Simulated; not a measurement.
**Rb$_{3}$Mg: a failed or faulty run and its cure**

System: Rb$_{3}$Mg (Imm2, 4 atoms in the cell).
Method of the first run: DFT LDA, scalar-relativistic, plane waves, PAW.

The structure derives from a Materials Project entry. Text and figures count atoms from 1; the logs count them from 0 in places.

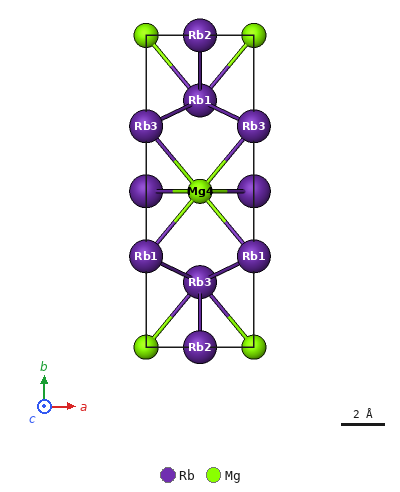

Fig. 1: The structure (ball-and-stick view of the cell 2 times as large as that of the calculation, set on its symmetry axes, along the c axis; atoms are numbered from 1 in the order of the input).

### The input, the first run
```yaml
crystal:
  lattice:
    - [-2.517592, 7.282531, 3.711235]
    - [2.517592, -7.282531, 3.711235]
    - [2.517592, 7.282531, -3.711235]
  atoms:
    - { symbol: Rb, position: [0.240516, 0.949149, 0.291367] }
    - { symbol: Rb, position: [0.909617, 0.409617, 0.5] }
    - { symbol: Rb, position: [0.657782, 0.949149, 0.708633] }
    - { symbol: Mg, position: [0.358756, 0.358756, 0.0] }
basis:
  ecutwfc: 420
kpoints:
  mp_grid: { grid: [4, 4, 4] }
  gamma: true
hamiltonian:
  xc: lda
scf:
  occupations: { method: gaussian, width: 0.1 }
  max_iter: 82
output:
  forces: true
  stress: true
  eigenvalues: true
```

Command:
```bash
dft run input.yaml --threads 1 --pin off --max-ram 1331MiB --backend cpu --events-out ev --progress --plain --runs-dir out
```

Hardware: 1 CPU thread, shared host.

### Output (the first run)
```
Error: YAML parse error: error: line 15 column 3: unknown field `gamma`, expected one of mp_grid, list, band_path, initial_grid, further_shifts
  --> <input>:15:3
   |
13 | kpoints:
14 |   mp_grid: { grid: [4, 4, 4] }
15 |   gamma: true
   |   ^ unknown field `gamma`, expected one of mp_grid, list, band_path, initial_grid, further_shifts
16 | hamiltonian:
17 |   xc: lda
   |
```

What went wrong, and how is the input to be mended?

Answer. The program refused the input: “YAML parse error: error: line 15 column 3: unknown field `gamma`, expected one of mp_grid, list, band_path, initial_grid, further_shifts --> <input>:15:3 | 13 | kpoints: 14 | mp_grid: { grid: [4, 4, 4] } 15 | gamma: true | ^ unknown field `gamma`, expected one of mp_grid, list, band_path, initial_grid, further_shifts …”

A run of the same system that converges differs from this input as follows (lines with − go, lines with + come):
```diff
-  gamma: true
```

### Output, shortened to warnings, some set-up lines, iterations and results (the second run)
```
Basis set: ecut = 420 eV, 5337 PW (Γ)
Symmetry: 4 space group operations
k-points: 18 of 64 (time reversal used)
Initial density: superposition of atomic densities (neutral atoms: chi_scale 0, normalization atom), corrected by the library's trained network
[...]
SCF iter   1: F=—  HF=-11413.230828 eV  |F-HF|=—  |Δ(HF+E_count)|=         —  Δρ=3.34e-3  dr2=2.12e-2  ethr=1.77e-3  ⟨swp⟩=6.6  Hψ=1979  notcnv=0
SCF iter   2: F=—  HF=-11413.227454 eV  |F-HF|=—  |Δ(HF+E_count)|=   3.37e-3  Δρ=1.66e-3  dr2=8.73e-3  ethr=5.73e-5  ⟨swp⟩=2.1  Hψ=879  notcnv=0
SCF iter   3: F=—  HF=-11413.227259 eV  |F-HF|=—  |Δ(HF+E_count)|=   1.95e-4  Δρ=4.49e-4  dr2=2.28e-3  ethr=2.36e-5  ⟨swp⟩=1.2  Hψ=467  notcnv=0
SCF iter   4: F=—  HF=-11413.227108 eV  |F-HF|=—  |Δ(HF+E_count)|=   1.51e-4  Δρ=1.54e-4  dr2=3.28e-4  ethr=6.16e-6  ⟨swp⟩=1.9  Hψ=438  notcnv=0
SCF iter   5: F=—  HF=-11413.227040 eV  |F-HF|=—  |Δ(HF+E_count)|=   6.83e-5  Δρ=5.27e-5  dr2=3.11e-5  ethr=8.87e-7  ⟨swp⟩=2.0  Hψ=457  notcnv=0
SCF iter   6: F=—  HF=-11413.226995 eV  |F-HF|=—  |Δ(HF+E_count)|=   4.54e-5  Δρ=1.65e-5  dr2=3.41e-6  ethr=8.41e-8  ⟨swp⟩=2.1  Hψ=473  notcnv=0
SCF iter   7: F=—  HF=-11413.226994 eV  |F-HF|=—  |Δ(HF+E_count)|=   5.39e-7  Δρ=6.07e-6  dr2=4.44e-7  ethr=9.21e-9  ⟨swp⟩=2.2  Hψ=624  notcnv=0
SCF iter   8: F=-11413.226994 eV  HF=-11413.226994 eV  |F-HF|=1.18e-8  |Δ(HF+E_count)|=   1.06e-7  Δρ=1.81e-6  dr2=2.59e-8  ethr=2.70e-10  ⟨swp⟩=7.1  Hψ=2038  notcnv=0
SCF 1 converged in 8 iterations: F = -11413.226994 eV  dr2 = 2.59e-8
SCF converged after 8 iterations
Free energy (F): -11413.226994 eV
Harris-Foulkes:  -11413.226994 eV  (|F-HF|=1.18e-8)
Internal energy: -11413.217541 eV  (E = F + TS)
E sigma→0 (E₀):  -11413.222267 eV
Entropy (-TS):   -0.009453 eV (-2.363 meV/atom)
Fermi energy:    2.329347 eV
--- Per-component energies (eV) ---
  E_band       = -736.566361
  E_kinetic    = 646.628787
  E_local      = -4010.232897  (includes V_loc(G=0)·N_el)
  E_nonlocal   = 631.479470
  E_hartree    = 1291.975328
  E_xc         = -409.167273
  E_vxc        = -437.679266  (∫ρ·V_xc dr)
  E_paw        = -7843.296370  (= ΣΔE_a)
  E_vpaw       = -150.711639  (= ΣTr[D̂ρ^β])
  E_aug_tail   = -0.000004  (compensation charges beyond the density's cutoff)
  E_ewald      = -1721.568838
  E_core_change = 0.964257  (= ΣΔE_core)
  E_smearing   = -0.009453  (= −TS)
  E_closure    = -0.000000  (closes the sum)
  Σ components = -11413.226994   (vs F -11413.226994, Δ=0.00e0)
--- Forces (eV/Å), atoms counted from 1 ---
  atom   1  Rb     0.00000000     0.02323141    -0.02038809
  atom   2  Rb     0.00000000     0.00000000     0.02043730
  atom   3  Rb     0.00000000    -0.02323141    -0.02038809
  atom   4  Mg     0.00000000     0.00000000     0.02034550
  max |Σ_I F_I| component: 6.61e-6 eV/Å
--- Stress (GPa, compression-positive) ---
       -0.874027       0.000000       0.000000
        0.000000      -0.448371       0.000000
        0.000000       0.000000      -0.524277
  P = ⅓ Tr σ = -0.6156 GPa (-6.156 kbar)
```

### The two runs side by side

| quantity | the first run | the second run |
| --- | --- | --- |
| outcome | refused | converged |
| free energy per atom (eV) | – | −2853.3067 |
| gap on the mesh (eV) | – | 0.00 |
| pressure (GPa) | – | −0.62 |
| volume per atom (Å³) | – | 68.04 |
| largest force (eV/Å) | – | 0.031 |
| SCF iterations | – | 8 |
| irreducible k-points | – | 18 |
| plane waves at Γ | – | 5337 |
